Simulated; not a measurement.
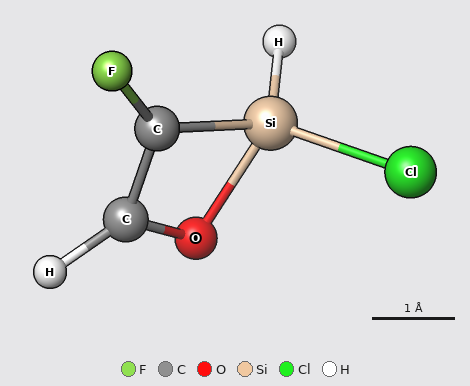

**Figure 1.** The input geometry (ball-and-stick view, seen at a tilt).

# C$_{2}$H$_{2}$ClFOSi: geometry relaxation

System: C$_{2}$H$_{2}$ClFOSi.
Method: RKS PBE-D4/def2-SVP.

The geometry: force-field start.

**Input**
```yaml
crystal:
  periodic: [false, false, false]
  atoms:
    - {symbol: F, position_ang: [0.594200, -1.265300, 1.790900]}
    - {symbol: C, position_ang: [0.336700, -0.543300, 0.640100]}
    - {symbol: C, position_ang: [1.103500, -0.175600, -0.413100]}
    - {symbol: O, position_ang: [0.389900, 0.480300, -1.186900]}
    - {symbol: Si, position_ang: [-1.019900, 0.260200, -0.229900]}
    - {symbol: Cl, position_ang: [-1.448600, 2.046100, 0.697100]}
    - {symbol: H, position_ang: [2.234400, -0.385100, -0.510300]}
    - {symbol: H, position_ang: [-2.098100, -0.474500, -0.843600]}
basis:
  gaussian: {orbitals: def2-SVP}
hamiltonian: {xc: pbe, dispersion: d4}
relax: {f_tol: 0.03, max_steps: 200}
```

Hardware: 4 threads of AMD EPYC, 23 GiB of memory available, shared host.

Command:
```bash
dft run in.yaml --threads 4 --pin off --events-out ev --progress --plain --max-ram 10444MiB
```

**Log**
```
Functional definition: PBE
  name "PBE"
  cite "Perdew, Burke & Ernzerhof, Phys. Rev. Lett. 77, 3865 (1996) doi:10.1103/PhysRevLett.77.3865"
  parent pbe
  parameter kappa = 0.804
  parameter beta = 0.06672455060314922
  exchange = pbe_x(kappa = kappa, mu = beta*pi^2/3)
  correlation = pbe_c(beta = beta)
1114 factors; their error is unknown
mean field evaluation 1: about -27235.3624 eV, gradient 5.5e1 eV
mean field evaluation 2: about -27177.2812 eV, gradient 1.4e2 eV
mean field evaluation 4: about -27241.8575 eV, gradient 9.2e0 eV
mean field evaluation 8: about -27242.0595 eV, gradient 8.7e-2 eV
mean field evaluation 16: about -27241.9799 eV, gradient 1.7e-4 eV
mean field -27241.97985071 eV, -1001.1242942363 hartree, gradient 4.4e-5 eV, S^2 0.000000; 0 other end points of the search recorded, 0 dependent functions left out
the calculation of the forces begins
reference -27241.97987848 eV, -1001.1242952568 hartree; 31, 31 occupied and 71, 71 virtual orbitals, 1114 factors
relax step   1: F+E_penalty+E_count = -27242.19781896 eV  Δ(F+E_penalty+E_count) = +0.000e0 eV  max|allowed force component| = 7.098e0 eV/Å  Δτ_max = 0.0000 Å  (29 SCF iters, accepted)
these checks for a lower state are left out or cut short: starts, cluster_reference, orbital_swaps, neighbouring_geometries, increment
1114 factors; their error is unknown
mean field -27242.74806854 eV, -1001.1525257210 hartree, gradient 1.5e-5 eV, S^2 0.000000; 0 other end points of the search recorded, 0 dependent functions left out
the calculation of the forces begins
reference -27242.74809667 eV, -1001.1525267549 hartree; 31, 31 occupied and 71, 71 virtual orbitals, 1114 factors
relax step   2: F+E_penalty+E_count = -27242.96087707 eV  Δ(F+E_penalty+E_count) = -7.631e-1 eV  max|allowed force component| = 2.300e0 eV/Å  Δτ_max = 0.1957 Å  (37 SCF iters, accepted)
these checks for a lower state are left out or cut short: starts, cluster_reference, orbital_swaps, neighbouring_geometries, increment
1114 factors; their error is unknown
mean field evaluation 32: about -27242.8934 eV, gradient 1.3e-3 eV
mean field -27242.89344120 eV, -1001.1578680676 hartree, gradient 1.1e-5 eV, S^2 0.000000; 0 other end points of the search recorded, 0 dependent functions left out
the calculation of the forces begins
reference -27242.89346940 eV, -1001.1578691039 hartree; 31, 31 occupied and 71, 71 virtual orbitals, 1114 factors
relax step   3: F+E_penalty+E_count = -27243.10582271 eV  Δ(F+E_penalty+E_count) = -1.449e-1 eV  max|allowed force component| = 1.124e0 eV/Å  Δτ_max = 0.0667 Å  (30 SCF iters, accepted)
these checks for a lower state are left out or cut short: starts, cluster_reference, orbital_swaps, neighbouring_geometries, increment
1114 factors; their error is unknown
mean field -27242.91830298 eV, -1001.1587817212 hartree, gradient 7.9e-6 eV, S^2 0.000000; 0 other end points of the search recorded, 0 dependent functions left out
the calculation of the forces begins
reference -27242.91833139 eV, -1001.1587827654 hartree; 31, 31 occupied and 71, 71 virtual orbitals, 1114 factors
relax step   4: F+E_penalty+E_count = -27243.13002749 eV  Δ(F+E_penalty+E_count) = -2.420e-2 eV  max|allowed force component| = 4.474e-1 eV/Å  Δτ_max = 0.0451 Å  (31 SCF iters, accepted)
these checks for a lower state are left out or cut short: starts, cluster_reference, orbital_swaps, neighbouring_geometries, increment
1114 factors; their error is unknown
mean field -27242.92944954 eV, -1001.1591913499 hartree, gradient 1.5e-5 eV, S^2 0.000000; 0 other end points of the search recorded, 0 dependent functions left out
the calculation of the forces begins
reference -27242.92947797 eV, -1001.1591923945 hartree; 31, 31 occupied and 71, 71 virtual orbitals, 1114 factors
relax step   5: F+E_penalty+E_count = -27243.14131079 eV  Δ(F+E_penalty+E_count) = -1.128e-2 eV  max|allowed force component| = 2.632e-1 eV/Å  Δτ_max = 0.0366 Å  (31 SCF iters, accepted)
these checks for a lower state are left out or cut short: starts, cluster_reference, orbital_swaps, neighbouring_geometries, increment
1114 factors; their error is unknown
mean field -27242.93296109 eV, -1001.1593203970 hartree, gradient 1.2e-5 eV, S^2 0.000000; 0 other end points of the search recorded, 0 dependent functions left out
the calculation of the forces begins
reference -27242.93298955 eV, -1001.1593214428 hartree; 31, 31 occupied and 71, 71 virtual orbitals, 1114 factors
relax step   6: F+E_penalty+E_count = -27243.14469465 eV  Δ(F+E_penalty+E_count) = -3.384e-3 eV  max|allowed force component| = 1.137e-1 eV/Å  Δτ_max = 0.0166 Å  (31 SCF iters, accepted)
these checks for a lower state are left out or cut short: starts, cluster_reference, orbital_swaps, neighbouring_geometries, increment
1114 factors; their error is unknown
mean field -27242.93448022 eV, -1001.1593762238 hartree, gradient 1.2e-5 eV, S^2 0.000000; 0 other end points of the search recorded, 0 dependent functions left out
the calculation of the forces begins
reference -27242.93450872 eV, -1001.1593772712 hartree; 31, 31 occupied and 71, 71 virtual orbitals, 1114 factors
relax step   7: F+E_penalty+E_count = -27243.14601322 eV  Δ(F+E_penalty+E_count) = -1.319e-3 eV  max|allowed force component| = 7.311e-2 eV/Å  Δτ_max = 0.0180 Å  (31 SCF iters, accepted)
these checks for a lower state are left out or cut short: starts, cluster_reference, orbital_swaps, neighbouring_geometries, increment
1114 factors; their error is unknown
mean field evaluation 64: about -27243.0177 eV, gradient 7.3e-3 eV
mean field -27242.93493293 eV, -1001.1593928608 hartree, gradient 1.3e-5 eV, S^2 0.000000; 0 other end points of the search recorded, 0 dependent functions left out
the calculation of the forces begins
reference -27242.93496145 eV, -1001.1593939086 hartree; 31, 31 occupied and 71, 71 virtual orbitals, 1114 factors
relax step   8: F+E_penalty+E_count = -27243.14627694 eV  Δ(F+E_penalty+E_count) = -2.637e-4 eV  max|allowed force component| = 1.898e-2 eV/Å  Δτ_max = 0.0175 Å  (30 SCF iters, accepted)
```

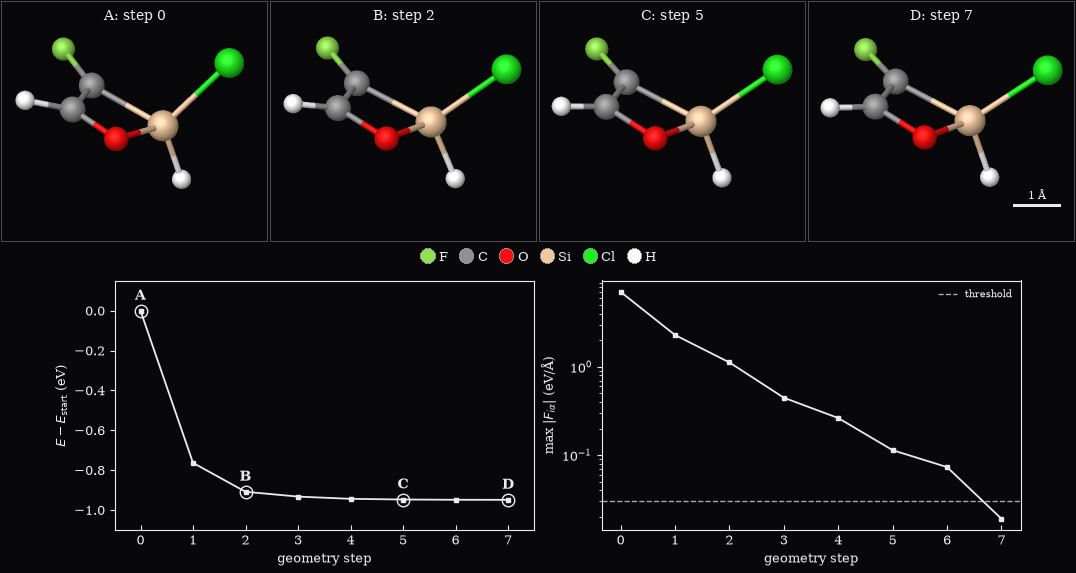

**Figure 2.** Frames of the relaxation (ball-and-stick view, seen at a tilt) above the curves, on which the letters mark them (the first geometry is step 0 here and step 1 in the log).

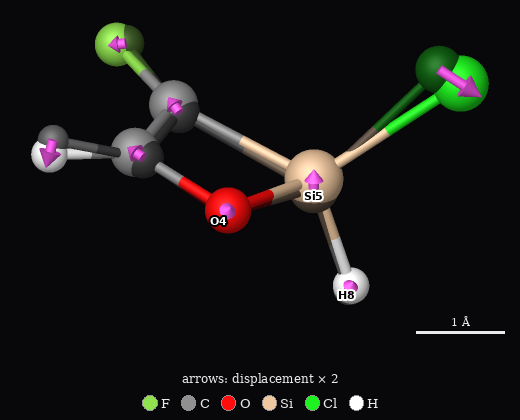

**Figure 3.** Start (faint) and end (solid) with the displacements as pink arrows, magnified 2 times (ball-and-stick view, seen at a tilt). The two geometries are laid on each other by the best rigid fit. The largest move after the best rigid fit is that of Cl6, 0.30 Å. By element the largest moves are Cl 0.30 Å, H 0.17 Å, C 0.12 Å, Si 0.12 Å, F 0.11 Å, O 0.09 Å. Distances before and after: C3–O4 1.240 → 1.403 Å, C2–Si5 1.801 → 1.862 Å, C3–H7 1.154 → 1.103 Å, Si5–H8 1.442 → 1.493 Å. Among the angles that change: C2–Si5–Cl6 109.1° → 120.8°, Cl6–Si5–H8 118.6° → 108.3°, O4–C3–H7 127.4° → 117.9°. Over 7 geometry steps the energy falls by 0.948 eV. Largest force component: 7.1 eV/Å at the start, 0.019 eV/Å at the end. (Atoms are counted from 1 in the order of the input.)

```
1114 factors; their error is unknown
mean field -27242.93493293 eV, -1001.1593928608 hartree, gradient 1.4e-5 eV, S^2 0.000000; 1 other end points of the search recorded, 0 dependent functions left out
the calculation of the forces begins
reference -27242.93496145 eV, -1001.1593939086 hartree; 31, 31 occupied and 71, 71 virtual orbitals, 1114 factors
Total energy: -27243.14630545 eV, -1001.1671606575 hartree
Atom 0 at     0.661303    -1.348353     1.785342 Å, force     0.012699     0.003083    -0.000744 eV/Å
Atom 1 at     0.395679    -0.575090     0.733109 Å, force    -0.018979    -0.010957     0.007265 eV/Å
Atom 2 at     1.169358    -0.243049    -0.337016 Å, force    -0.001773    -0.002549     0.008422 eV/Å
Atom 3 at     0.419309     0.569905    -1.199354 Å, force    -0.006872     0.001241     0.003947 eV/Å
Atom 4 at    -0.963586     0.334721    -0.157686 Å, force    -0.004369     0.012596     0.005929 eV/Å
Atom 5 at    -1.717996     2.100160     0.589729 Å, force     0.001359    -0.004594    -0.007660 eV/Å
Atom 6 at     2.200448    -0.495948    -0.634392 Å, force     0.016258    -0.001308    -0.011590 eV/Å
Atom 7 at    -2.072415    -0.399545    -0.835433 Å, force     0.001677     0.002487    -0.005570 eV/Å
Dipole moment:    -0.048519    -0.161315    -0.053553 e Å
```

**Trajectory as extended XYZ (Å, eV, eV/Å), 8 frames, from step=1 to step=8**
```
8
Properties=species:S:1:pos:R:3:forces:R:3 step=1 energy=-27242.19782
F     0.5942   -1.2653    1.7909   -0.0419   0.7041  -1.2680
C     0.3367   -0.5433    0.6401    0.2453  -2.2485   3.0120
C     1.1035   -0.1756   -0.4131    5.5981  -4.2662   5.1817
O     0.3899    0.4803   -1.1869   -3.0097   4.6882  -7.0982
Si   -1.0199    0.2602   -0.2299   -0.1256   0.6228   1.5460
Cl   -1.4486    2.0461    0.6971   -0.5334   0.1661  -0.3148
H     2.2344   -0.3851   -0.5103   -1.2590   0.4756  -0.4462
H    -2.0981   -0.4745   -0.8436   -0.8739  -0.1421  -0.6125
8
Properties=species:S:1:pos:R:3:forces:R:3 step=2 energy=-27242.96088
F     0.6667   -1.3487    1.7895   -0.0365   0.5378  -0.8608
C     0.3766   -0.6272    0.6727    0.2995  -0.6596   1.2817
C     1.1468   -0.1903   -0.3725    1.7753  -1.9861   2.1556
O     0.3797    0.4807   -1.2146   -0.7812   1.6898  -2.3005
Si   -0.9862    0.2697   -0.1540   -0.6039   0.4796   0.2093
Cl   -1.5966    2.1121    0.5873    0.0271  -0.3008  -0.0934
H     2.2414   -0.3818   -0.5293   -0.5136   0.3038  -0.3070
H    -2.1363   -0.3717   -0.8348   -0.1667  -0.0645  -0.0850
8
Properties=species:S:1:pos:R:3:forces:R:3 step=3 energy=-27243.10582
F     0.6875   -1.3193    1.8044    0.0142   0.0074  -0.2159
C     0.3891   -0.6134    0.7096    0.1301  -0.0371  -0.1270
C     1.1547   -0.2420   -0.3681    0.2143  -0.3752   1.1241
O     0.4008    0.5438   -1.2093   -0.2515   0.0718  -0.4639
Si   -0.9817    0.2771   -0.1547   -0.1607   0.4224  -0.1418
Cl   -1.6439    2.0844    0.5943   -0.0370  -0.0672   0.0351
H     2.2235   -0.4318   -0.5674   -0.0150   0.0529  -0.2712
H    -2.1379   -0.3560   -0.8645    0.1056  -0.0751   0.0606
8
Properties=species:S:1:pos:R:3:forces:R:3 step=4 energy=-27243.13003
F     0.6706   -1.3385    1.7858    0.0650  -0.0746   0.1858
C     0.3866   -0.6031    0.7181    0.0931   0.3404  -0.4474
C     1.1725   -0.2233   -0.3364   -0.2490  -0.3602   0.2021
O     0.4021    0.5153   -1.2443   -0.0848   0.0691   0.3999
Si   -0.9746    0.3128   -0.1594    0.0407  -0.0604  -0.2974
Cl   -1.6714    2.0938    0.6082    0.0192  -0.0041  -0.0064
H     2.2238   -0.4436   -0.5818    0.0562   0.0719  -0.0998
H    -2.1174   -0.3707   -0.8459    0.0596   0.0179   0.0631
8
Properties=species:S:1:pos:R:3:forces:R:3 step=5 energy=-27243.14131
F     0.6705   -1.3297    1.7916    0.0218  -0.0769   0.0925
C     0.3877   -0.5932    0.7215    0.0283   0.1556  -0.2632
C     1.1687   -0.2399   -0.3410   -0.1181  -0.0482   0.1246
O     0.4107    0.5449   -1.2245   -0.0937  -0.1107   0.2522
Si   -0.9757    0.3156   -0.1639    0.1563   0.0358  -0.1525
Cl   -1.6805    2.0902    0.6087   -0.0218   0.0068  -0.0072
H     2.2178   -0.4635   -0.5989   -0.0094   0.0333  -0.0734
H    -2.1071   -0.3815   -0.8491    0.0366   0.0042   0.0270
8
Properties=species:S:1:pos:R:3:forces:R:3 step=6 energy=-27243.14469
F     0.6692   -1.3338    1.7918   -0.0068  -0.0215   0.0011
C     0.3897   -0.5885    0.7234   -0.0066   0.0150  -0.0139
C     1.1684   -0.2442   -0.3394   -0.0062   0.0210   0.0188
O     0.4134    0.5535   -1.2128   -0.0590  -0.0643   0.0926
Si   -0.9726    0.3214   -0.1635    0.1137   0.0422  -0.0612
Cl   -1.6925    2.0928    0.6024   -0.0158   0.0042  -0.0049
H     2.2132   -0.4727   -0.6120   -0.0286   0.0142  -0.0355
H    -2.0966   -0.3856   -0.8456    0.0093  -0.0107   0.0030
8
Properties=species:S:1:pos:R:3:forces:R:3 step=7 energy=-27243.14601
F     0.6666   -1.3413    1.7902   -0.0136   0.0044  -0.0231
C     0.3918   -0.5839    0.7280   -0.0122  -0.0266   0.0731
C     1.1690   -0.2451   -0.3360    0.0179   0.0352  -0.0557
O     0.4150    0.5605   -1.2037    0.0028  -0.0141   0.0053
Si   -0.9678    0.3287   -0.1615    0.0266   0.0116   0.0050
Cl   -1.7053    2.0971    0.5949   -0.0051   0.0004  -0.0030
H     2.2069   -0.4819   -0.6261   -0.0147  -0.0023   0.0016
H    -2.0841   -0.3912   -0.8414   -0.0017  -0.0085  -0.0032
8
Properties=species:S:1:pos:R:3:forces:R:3 step=8 energy=-27243.14628
F     0.6613   -1.3484    1.7853    0.0127   0.0031  -0.0007
C     0.3957   -0.5751    0.7331   -0.0190  -0.0110   0.0073
C     1.1694   -0.2430   -0.3370   -0.0018  -0.0025   0.0084
O     0.4193    0.5699   -1.1994   -0.0069   0.0012   0.0039
Si   -0.9636    0.3347   -0.1577   -0.0044   0.0126   0.0059
Cl   -1.7180    2.1002    0.5897    0.0014  -0.0046  -0.0077
H     2.2004   -0.4959   -0.6344    0.0163  -0.0013  -0.0116
H    -2.0724   -0.3995   -0.8354    0.0017   0.0025  -0.0056
```

**Key numbers**

- outcome: converged
- total energy: −27243.1463 eV
- mean-field energy: −27242.9350 eV
- dispersion energy: −0.2113 eV
- SCF solution under orbital rotations: stable
- largest force (length of the vector) at the end: 0.023 eV/Å
- dipole moment: 0.85 D
- wall time: 9 s (CPU time 30 s)
- peak memory: 0.2 GiB
